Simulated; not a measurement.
## Pb3SO6: dielectric-response calculation

Pb3SO6 (20 atoms in the cell), computed with DFT, PBE, plane-wave PAW, default files, scalar-relativistic, no spin polarisation.

It belongs to a series of runs on one base structure; here: electronic dielectric tensor. Figures and captions count atoms from 1; the log counts them from 0 in places.

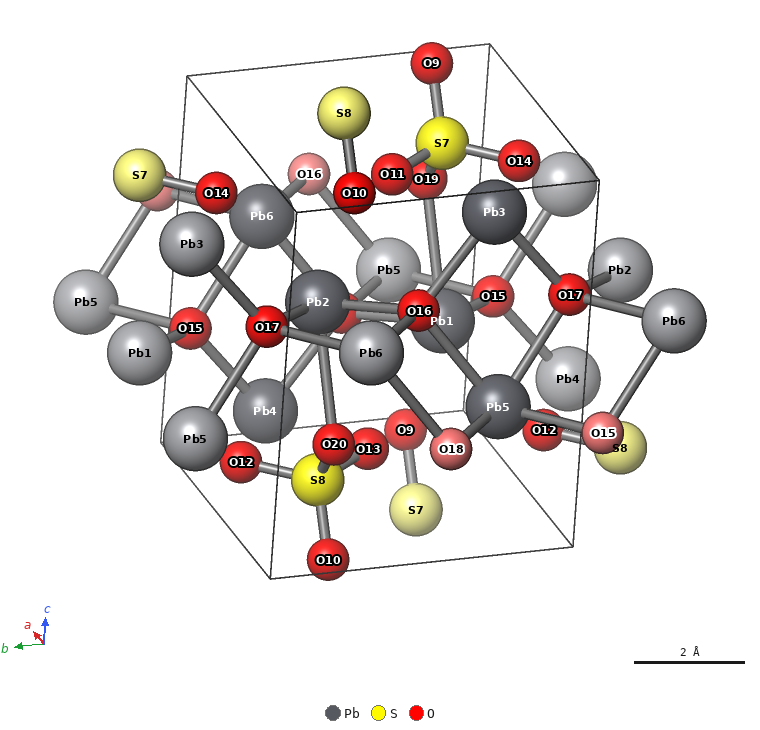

*The input geometry (ball-and-stick view of the cell of the calculation, seen at an oblique angle; neighbours outside the cell are drawn fainter; atoms are numbered from 1 in the order of the input).*

Key numbers

| quantity | value |
| --- | --- |
| outcome | converged |
| space group (tolerance 0.01 Å) | P2₁/m (11) |
| electrons treated | 168 |
| free energy | −80048.3257 eV |
| Fermi energy | 7.121 eV |
| gap on the k-point mesh | 2.92 eV |
| largest force (length of the vector) | 0.022 eV/Å |
| ε∞ (xx, yy, zz) | 4.81, 4.84, 4.17 |
| Born charges (mean of the diagonal) | S7, S8 (3.98 e); Pb3, Pb4 (3.12 e); Pb5, Pb6 (2.91 e); Pb1, Pb2 (2.89 e); O15, O16, O17, O18 (−2.61 e); O19, O20 (−2.02 e), among others |
| hardware | 4 threads of Intel Xeon (Sapphire Rapids), 256 GiB of memory available, shared host |
| wall time | 4.8 min (CPU time 18 min) |
| peak memory | 2.8 GiB |

Remarks

The program warns: the k-point mesh is coarse for the field response. Spin–orbit coupling is left out, which matters for Pb.

Input file
```yaml
crystal:
  lattice:
    - [7.1816, 0.0, 0.0]
    - [0.0, 5.7848, 0.0]
    - [-1.72853429, 0.0, 7.865097396]
  atoms:
    - { symbol: Pb, position: [0.6016468027, 0.25, 0.4150229236] }
    - { symbol: Pb, position: [0.3983531973, 0.75, 0.5849770764] }
    - { symbol: Pb, position: [0.2294724361, 0.25, 0.8500260053] }
    - { symbol: Pb, position: [0.7705275639, 0.75, 0.1499739947] }
    - { symbol: Pb, position: [0.0822194487, 0.25, 0.3742683308] }
    - { symbol: Pb, position: [0.9177805513, 0.75, 0.6257316692] }
    - { symbol: S, position: [0.7083636567, 0.25, 0.8597698174] }
    - { symbol: S, position: [0.2916363433, 0.75, 0.1402301826] }
    - { symbol: O, position: [0.8436021602, 0.25, 0.0269495281] }
    - { symbol: O, position: [0.1563978398, 0.75, 0.9730504719] }
    - { symbol: O, position: [0.5823825302, 0.4594759312, 0.840040549] }
    - { symbol: O, position: [0.4176174698, 0.9594759312, 0.159959451] }
    - { symbol: O, position: [0.4176174698, 0.5405240688, 0.159959451] }
    - { symbol: O, position: [0.5823825302, 0.0405240688, 0.840040549] }
    - { symbol: O, position: [0.8208103513, -0.0006253485, 0.3779066563] }
    - { symbol: O, position: [0.1791896487, 0.4993746515, 0.6220933437] }
    - { symbol: O, position: [0.1791896487, 1.0006253485, 0.6220933437] }
    - { symbol: O, position: [0.8208103513, 0.5006253485, 0.3779066563] }
    - { symbol: O, position: [0.8216250134, 0.25, 0.7209911008] }
    - { symbol: O, position: [0.1783749866, 0.75, 0.2790088992] }
kpoints:
  mp_grid: { grid: [3, 4, 3] }
scf:
  occupations: { method: fixed }
hamiltonian:
  xc: pbe
  pseudopotentials: { kind: paw }
output:
  forces: true
dielectric:
  field_mesh: kpoints
```

Run as:
```bash
dft run input.yaml --threads 4 --pin off --max-ram 8192MiB --backend cpu --events-out ev --progress --plain --runs-dir out
```

Output
```
Engine: dft, x86_64-unknown-linux-gnu
Pseudopotentials: kind: paw
Pseudopotential: Pb, paw, valence charge 14, recommended cutoff 420 eV (normal), Pb.paw
Pseudopotential: S, paw, valence charge 6, recommended cutoff 420 eV (normal), S.paw
Pseudopotential: O, paw, valence charge 6, recommended cutoff 420 eV (normal), O.paw
Functional definition: PBE
  parameter kappa = 0.804
  parameter beta = 0.06672455060314922
  exchange = pbe_x(kappa = kappa, mu = beta*pi^2/3)
  correlation = pbe_c(beta = beta)
Crystal: 20 atoms, lattice volume = 326.749 Å³
Basis set: ecut = 420 eV, 6387 PW (Γ), exchange–correlation on 100×80×108 points (8 copies of the dense FFT grid, shifted against one another)
Bands: 104, of which v1, the nominal top of the filled ones, is band 84 counted from 1 (83 counted from 0)
Symmetry: 4 space group operations
k-points: 19 of 36 (irreducible under 1 space group operation, time reversal used)
Non-local potential: Pb, projectors of the file, l = 0: 2, l = 1: 2, l = 2: 2, l = 3: 2
Non-local potential: S, projectors of the file, l = 0: 2, l = 1: 2, l = 2: 2
Non-local potential: O, projectors of the file, l = 0: 2, l = 1: 2, l = 2: 1
PAW form: soft (Blöchl's): semilocal exchange-correlation on the pseudo side does not see the compensation charge
PAW one-centre angular grid: Pb, 590 points (default); XC on 64 Gauss nodes
PAW one-centre angular grid: S, 110 points (default); XC on 64 Gauss nodes
PAW one-centre angular grid: O, 110 points (default); XC on 64 Gauss nodes
Initial density: superposition of atomic densities (neutral atoms: chi_scale 0, normalization atom), corrected by the library's trained network
Initial wavefunctions: pseudopotential atomic-orbital guess
Functional: x = pbe(κ = 0.804, μ = 0.2195149727645171), c = pbe(β = 0.06672455060314922)
SCF iter   1: F=—  HF=-80048.328266 eV  |F-HF|=—  |Δ(HF+E_count)|=         —  Δρ=1.88e-3  dr2=1.59e-2  ethr=1.77e-3  ⟨swp⟩=5.0  Hψ=7854  notcnv=0  defer=335
preconditioner: auto → Resta (q_TF=auto, 2.442 Å⁻¹)  ε∞=3.8  [insulator: Δε(μ)=2.936 eV  Ē_g=15.900 eV  n_scr=86 (ndim 8)  ℏωp=26.6 eV  f_vac=0.055  ε∞_Penn≈3.8]
SCF iter   2: F=—  HF=-80048.318889 eV  |F-HF|=—  |Δ(HF+E_count)|=   9.38e-3  Δρ=1.03e-3  dr2=4.00e-3  ethr=9.49e-6  ⟨swp⟩=2.8  Hψ=2982  notcnv=0  defer=342
SCF iter   3: F=—  HF=-80048.325907 eV  |F-HF|=—  |Δ(HF+E_count)|=   7.02e-3  Δρ=6.63e-4  dr2=1.53e-3  ethr=2.38e-6  ⟨swp⟩=2.0  Hψ=3341  notcnv=0  defer=342
SCF iter   4: F=—  HF=-80048.325811 eV  |F-HF|=—  |Δ(HF+E_count)|=   9.67e-5  Δρ=1.74e-4  dr2=1.15e-4  ethr=9.14e-7  ⟨swp⟩=2.0  Hψ=2897  notcnv=0  defer=342
SCF iter   5: F=—  HF=-80048.325827 eV  |F-HF|=—  |Δ(HF+E_count)|=   1.66e-5  Δρ=8.83e-5  dr2=2.49e-5  ethr=6.86e-8  ⟨swp⟩=2.0  Hψ=2604  notcnv=0  defer=327
SCF iter   6: F=—  HF=-80048.325837 eV  |F-HF|=—  |Δ(HF+E_count)|=   1.03e-5  Δρ=2.56e-5  dr2=2.42e-6  ethr=1.48e-8  ⟨swp⟩=2.0  Hψ=2624  notcnv=0  defer=300
SCF iter   7: F=—  HF=-80048.325662 eV  |F-HF|=—  |Δ(HF+E_count)|=   1.75e-4  Δρ=9.43e-6  dr2=3.49e-7  ethr=1.44e-9  ⟨swp⟩=2.0  Hψ=2600  notcnv=0  defer=285
SCF iter   8: F=—  HF=-80048.325663 eV  |F-HF|=—  |Δ(HF+E_count)|=   3.62e-7  Δρ=5.99e-6  dr2=1.07e-7  ethr=2.08e-10  ⟨swp⟩=2.0  Hψ=3317  notcnv=0  defer=285
SCF iter   9: F=—  HF=-80048.325663 eV  |F-HF|=—  |Δ(HF+E_count)|=   1.10e-8  Δρ=2.38e-6  dr2=1.70e-8  ethr=6.35e-11  ⟨swp⟩=2.0  Hψ=3302  notcnv=0  defer=285
SCF iter  10: F=—  HF=-80048.325663 eV  |F-HF|=—  |Δ(HF+E_count)|=   7.71e-9  Δρ=5.68e-7  dr2=1.35e-9  ethr=1.01e-11  ⟨swp⟩=2.0  Hψ=3227  notcnv=0  defer=285
SCF iter  11: F=—  HF=-80048.325663 eV  |F-HF|=—  |Δ(HF+E_count)|=   1.19e-9  Δρ=1.81e-7  dr2=1.27e-10  ethr=1.00e-12  ⟨swp⟩=2.0  Hψ=2505  notcnv=0  defer=285
SCF iter  12: F=-80048.325663 eV  HF=-80048.325663 eV  |F-HF|=7.28e-11  |Δ(HF+E_count)|=  7.28e-11  Δρ=1.73e-7  dr2=8.17e-11  ethr=1.00e-12  ⟨swp⟩=14.5  Hψ=12516  notcnv=0
SCF 1 converged in 12 iterations: F = -80048.325663 eV  dr2 = 8.17e-11
  greatest PAW one-centre occupation: 0.983 electrons in one spin orbital (limit 2), on the Pb atom at site 5 (counted from 0), in its partial waves of l = 2
```

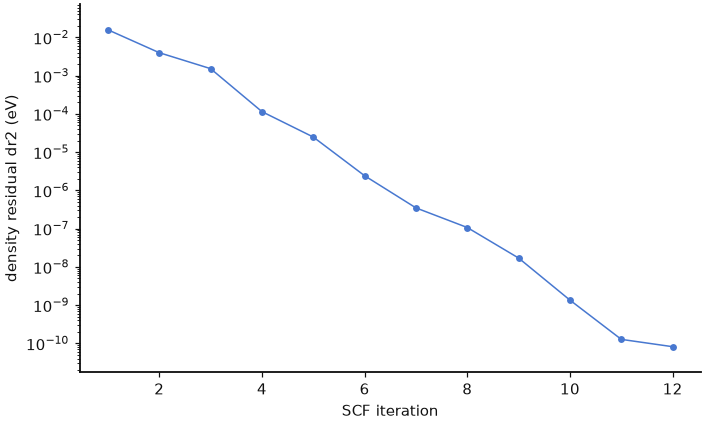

*Convergence of the self-consistent field: density residual dr2 against the SCF iteration.*

The residual falls at every step.

```
NSCF: frozen V_eff on 8 k-points
DFPT response loops at Γ: preconditioner auto → Resta (q_TF=auto, 2.442 Å⁻¹)  ε∞=4.5 (no band partly filled); β = 1.00, the filter's whole step (`scf.mixing.beta` (0.50) is not read by the response loops at its default; to damp them type it under 1.00, their step now; it binds the ground state too); Broyden in place of MSR1
WARN: field response: the 3×4×3 k-mesh looks too coarse for the field response at k = (0.0000, 0.0000, 0.0000), direct gap 3.086 eV: take ε∞, Z* and everything formed from them as unconverged in the mesh. The response there varies over an interband length of 1.63 Å as this mesh's differences read it, which a coarse mesh reads short; the mesh's real-space period, 21.5 Å, is under 14 times that, 22.8 Å: field_mesh: auto, beside no phonons.dynamical_quadrupoles, solves it inside a basis that this mesh spans and, under method: fd, where it gets none, on a denser mesh; else type a denser kpoints.mp_grid, and compare
SCF converged after 12 iterations
Free energy (F): -80048.325663 eV
Harris-Foulkes:  -80048.325663 eV  (|F-HF|=7.28e-11)
Internal energy: -80048.325663 eV  (E = F + TS)
E sigma→0 (E₀):  -80048.325663 eV
Fermi energy:    7.120966 eV
--- Per-component energies (eV) ---
  E_band       = -509.743172
  E_kinetic    = 4073.280642
  E_local      = -11745.560087  (includes V_loc(G=0)·N_el)
  E_nonlocal   = 2731.951598
  E_hartree    = 4485.409931
  E_xc         = -2410.496915
  E_vxc        = -2106.942653  (∫ρ·V_xc dr)
  E_paw        = -65524.050053  (= ΣΔE_a)
  E_vpaw       = -2433.321703  (= ΣTr[D̂ρ^β])
  E_aug_tail   = 0.029295  (compensation charges beyond the density's cutoff)
  E_ewald      = -11658.890074
  E_smearing   = -0.000000  (= −TS)
  E_closure    = 0.000000  (closes the sum)
  Σ components = -80048.325663   (vs F -80048.325663, Δ=0.00e0)
--- Forces (eV/Å), atoms counted from 1 ---
  atom   1  Pb    -0.01009156     0.00000000    -0.00956919
  atom   2  Pb     0.01009156    -0.00000000     0.00956919
  atom   3  Pb     0.00915026    -0.00000000     0.01063454
  atom   4  Pb    -0.00915026     0.00000000    -0.01063454
  atom   5  Pb    -0.00569508     0.00000000    -0.00555628
  atom   6  Pb     0.00569508    -0.00000000     0.00555628
  atom   7  S     -0.01567460    -0.00000000     0.01513601
  atom   8  S      0.01567460     0.00000000    -0.01513601
  atom   9  O      0.00677082    -0.00000000     0.00526070
  atom  10  O     -0.00677082     0.00000000    -0.00526070
  atom  11  O      0.00266080     0.00271361     0.00049938
  atom  12  O     -0.00266080     0.00271361    -0.00049938
  atom  13  O     -0.00266080    -0.00271361    -0.00049938
  atom  14  O      0.00266080    -0.00271361     0.00049938
  atom  15  O      0.00454736     0.00097577     0.00165472
  atom  16  O     -0.00454736     0.00097577    -0.00165472
  atom  17  O     -0.00454736    -0.00097577    -0.00165472
  atom  18  O      0.00454736    -0.00097577     0.00165472
  atom  19  O      0.01125889     0.00000000    -0.00549253
  atom  20  O     -0.01125889    -0.00000000     0.00549253
  max |Σ_I F_I| component: 1.73e-18 eV/Å
--- Band table (eV; the first three rows and the last of 19) ---
  k-point 0: bands = ["-16.4405", "-16.4134", "-12.3557", "-12.3270", "-12.2674", "-12.2653", "-12.2197", "-12.1672", "-10.4498", "-10.2952", "-10.2881", "-10.2096", "-8.5315", "-8.5232", "-8.5232", "-8.5152", "-8.4802", "-8.4517", "-8.4386", "-8.4138", "-8.4125", "-8.3971", "-8.3766", "-8.3395", "-8.3316", "-8.3293", "-8.3222", "-8.2977", "-8.1848", "-8.1559", "-8.1525", "-8.0879", "-8.0163", "-8.0097", "-8.0039", "-8.0003", "-7.9639", "-7.9611", "-7.9477", "-7.6123", "-7.0994", "-6.8779", "-2.5514", "-2.2450", "-0.7150", "-0.6940", "-0.1670", "0.0293", "0.3940", "0.4303", "0.4555", "0.4571", "0.6517", "0.8338", "1.4971", "1.8005", "3.1227", "3.1558", "3.2656", "3.2667", "3.4560", "3.5095", "3.6388", "3.7708", "4.0231", "4.2199", "4.3087", "4.3903", "4.5399", "5.1360", "5.1617", "5.3121", "5.6037", "5.6323", "5.8451", "5.8479", "6.0049", "6.0743", "6.1762", "6.2534", "6.2791", "6.4871", "6.5079", "7.0563", "10.1427", "10.2218", "10.4956", "11.1545", "11.1872", "11.4412", "11.5215", "12.3471", "12.4425", "12.7425", "13.2954", "13.3928", "13.4353", "14.1167", "14.2147", "14.6962", "14.7405", "14.8753", "14.9061", "15.4559"]
  k-point 1: bands = ["-16.4388", "-16.4148", "-12.3618", "-12.3203", "-12.2715", "-12.2655", "-12.2210", "-12.1660", "-10.4448", "-10.2943", "-10.2890", "-10.2104", "-8.5327", "-8.5256", "-8.5233", "-8.5082", "-8.4815", "-8.4526", "-8.4388", "-8.4133", "-8.4106", "-8.3958", "-8.3717", "-8.3434", "-8.3321", "-8.3286", "-8.3229", "-8.3006", "-8.1860", "-8.1539", "-8.1511", "-8.0865", "-8.0161", "-8.0097", "-8.0043", "-8.0012", "-7.9622", "-7.9611", "-7.9479", "-7.6137", "-7.1026", "-6.8755", "-2.5693", "-2.3255", "-0.6293", "-0.5775", "-0.0410", "-0.0152", "0.2325", "0.3881", "0.4040", "0.4528", "0.6623", "0.9673", "1.4670", "1.7236", "3.0472", "3.2072", "3.2896", "3.3416", "3.4184", "3.5153", "3.5290", "3.8631", "3.9518", "4.1384", "4.3408", "4.5353", "4.6194", "5.1057", "5.2377", "5.4399", "5.5027", "5.6955", "5.7911", "5.9274", "5.9782", "6.0936", "6.1277", "6.1945", "6.2090", "6.3482", "6.4963", "7.0743", "10.1839", "10.3992", "10.5409", "10.7716", "11.4021", "11.4733", "11.5635", "12.3193", "12.5864", "12.6598", "12.8886", "13.3580", "13.7338", "14.0279", "14.0675", "14.4329", "14.6928", "14.8087", "15.0628", "15.2496"]
  k-point 2: bands = ["-16.4344", "-16.4153", "-12.3481", "-12.3259", "-12.2661", "-12.2646", "-12.2249", "-12.1863", "-10.4215", "-10.3233", "-10.2671", "-10.2219", "-8.5406", "-8.5368", "-8.5120", "-8.5001", "-8.4797", "-8.4606", "-8.4361", "-8.4282", "-8.4165", "-8.3970", "-8.3792", "-8.3742", "-8.3321", "-8.3318", "-8.3011", "-8.2810", "-8.1821", "-8.1430", "-8.1216", "-8.1067", "-8.0090", "-8.0062", "-8.0013", "-7.9968", "-7.9683", "-7.9625", "-7.8718", "-7.5230", "-7.2573", "-6.9986", "-2.4239", "-2.1951", "-0.5695", "-0.5496", "-0.0851", "0.0232", "0.2203", "0.2674", "0.5743", "0.6636", "0.6772", "0.8450", "1.3408", "1.4796", "3.1043", "3.1801", "3.2013", "3.2435", "3.4110", "3.4613", "3.5674", "3.8037", "4.0568", "4.1438", "4.4446", "4.4886", "4.5824", "5.2248", "5.2364", "5.4382", "5.5408", "5.5479", "5.6770", "5.7717", "5.8138", "5.9174", "6.0234", "6.0454", "6.3656", "6.4890", "6.5691", "7.1151", "10.1040", "10.6418", "10.9088", "11.3238", "11.4495", "11.5214", "11.9108", "12.0641", "12.4536", "12.7589", "12.9353", "13.3902", "13.5212", "13.9019", "14.1300", "14.2488", "14.9114", "15.0325", "15.1669", "15.2451"]
  k-point 18: bands = ["-16.4290", "-16.4179", "-12.3574", "-12.3358", "-12.2680", "-12.2649", "-12.2242", "-12.1837", "-10.4112", "-10.3209", "-10.2722", "-10.2142", "-8.5421", "-8.5364", "-8.5117", "-8.5017", "-8.4775", "-8.4635", "-8.4286", "-8.4187", "-8.4155", "-8.3842", "-8.3771", "-8.3726", "-8.3322", "-8.3303", "-8.2999", "-8.2824", "-8.1895", "-8.1457", "-8.1355", "-8.1129", "-8.0176", "-8.0116", "-8.0039", "-8.0004", "-7.9737", "-7.9678", "-7.8617", "-7.5129", "-7.2212", "-7.0110", "-2.4430", "-2.2641", "-0.4967", "-0.3737", "0.0099", "0.0522", "0.1419", "0.2656", "0.3955", "0.5178", "0.6836", "0.8420", "0.9785", "1.8069", "2.9115", "3.0614", "3.2018", "3.3798", "3.4967", "3.6034", "3.7895", "3.9468", "4.1290", "4.1650", "4.4627", "4.5145", "4.5589", "5.1855", "5.2609", "5.3601", "5.5493", "5.5864", "5.6731", "5.7753", "5.8738", "5.9097", "5.9786", "6.0943", "6.2371", "6.3115", "6.5337", "6.9544", "10.2179", "10.6442", "10.7410", "11.2463", "11.4929", "11.8011", "12.0043", "12.3577", "12.4995", "12.6998", "12.8430", "13.0864", "13.3600", "13.7122", "13.8359", "14.2383", "14.7800", "14.8322", "15.1788", "15.3795"]
--- Dielectric response (ions clamped): 3 representative field directions + reference, on 19 of 36 k-points (Σ response iterations 37) ---
  k mesh reduced under 1 symmetry operation, with k and −k counted as one. Each operation leaves every solved perturbation unchanged. A smaller set is not considered because the run solves the response to a homogeneous field
  ε∞ (high-frequency dielectric tensor):
        4.814653    -0.000000     0.075123
       -0.000000     4.840902    -0.000000
        0.075123    -0.000000     4.172460
  Born effective charges Z* (e; rows j = field, columns β = displacement):
    site 0:
         3.40066   -0.00000    0.23039
        -0.00000    3.20269   -0.00000
         0.16379   -0.00000    2.05931
    site 1:
         3.40066   -0.00000    0.23039
        -0.00000    3.20269   -0.00000
         0.16379   -0.00000    2.05931
    site 2:
         2.49331   -0.00000    0.12565
        -0.00000    3.31816   -0.00000
         0.22441   -0.00000    3.53731
    site 3:
         2.49331   -0.00000    0.12565
        -0.00000    3.31816   -0.00000
         0.22441   -0.00000    3.53731
    site 4:
         2.99297   -0.00000    0.51738
        -0.00000    3.36534   -0.00000
         0.38204   -0.00000    2.36001
    site 5:
         2.99297   -0.00000    0.51738
        -0.00000    3.36534   -0.00000
         0.38204   -0.00000    2.36001
    site 6:
         4.10243    0.00000   -0.56747
         0.00000    3.66048   -0.00000
        -0.17607   -0.00000    4.18684
    site 7:
         4.10243    0.00000   -0.56747
         0.00000    3.66048   -0.00000
        -0.17607   -0.00000    4.18684
    site 8:
        -1.40003    0.00000   -0.53340
         0.00000   -1.34914    0.00000
        -0.65847    0.00000   -2.82244
    site 9:
        -1.40003    0.00000   -0.53340
         0.00000   -1.34914    0.00000
        -0.65847    0.00000   -2.82244
    site 10:
        -2.00022    0.69499   -0.17251
         0.61961   -2.25962    0.23801
        -0.34670    0.19970   -1.44311
    site 11:
        -2.00022   -0.69499   -0.17251
        -0.61961   -2.25962   -0.23801
        -0.34670   -0.19970   -1.44311
    site 12:
        -2.00022    0.69499   -0.17251
         0.61961   -2.25962    0.23801
        -0.34670    0.19970   -1.44311
    site 13:
        -2.00022   -0.69499   -0.17251
        -0.61961   -2.25962   -0.23801
        -0.34670   -0.19970   -1.44311
    site 14:
        -2.64315    0.26510   -0.03374
         0.38834   -3.20607   -0.32992
         0.04598   -0.31538   -1.97843
    site 15:
        -2.64315   -0.26510   -0.03374
        -0.38834   -3.20607    0.32992
         0.04598    0.31538   -1.97843
    site 16:
        -2.64315    0.26510   -0.03374
         0.38834   -3.20607   -0.32992
         0.04598   -0.31538   -1.97843
    site 17:
        -2.64315   -0.26510   -0.03374
        -0.38834   -3.20607    0.32992
         0.04598    0.31538   -1.97843
    site 18:
        -2.30260   -0.00000    0.63996
        -0.00000   -1.26615    0.00000
         0.66574    0.00000   -2.47795
    site 19:
        -2.30260   -0.00000    0.63996
        -0.00000   -1.26615    0.00000
         0.66574    0.00000   -2.47795
  Z* charge neutrality: 1.246e-4 e pre-enforcement
  k-mesh period / interband length: 21.5 Å / 1.63 Å = 13.23 at k = (0.0000, 0.0000, 0.0000), direct gap 3.086 eV — UNDER 14: by this measure the k-mesh is too coarse for the response
```

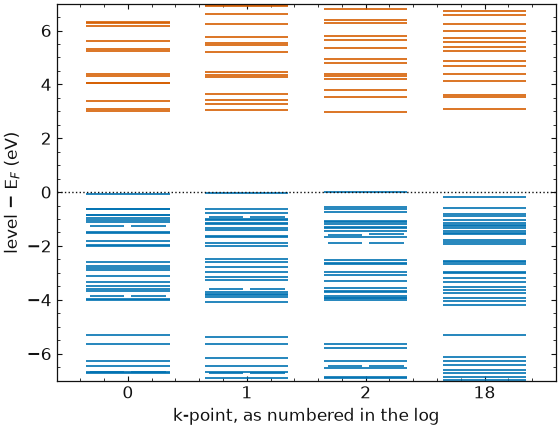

*Kohn–Sham levels near the Fermi level (dotted) at the few k-points that the log prints; levels within 0.02 eV of each other stand side by side.*

Among these points the highest filled and lowest empty levels are 2.99 eV apart; the gap on the full mesh, 2.92 eV, has an edge at a point that isn't printed.
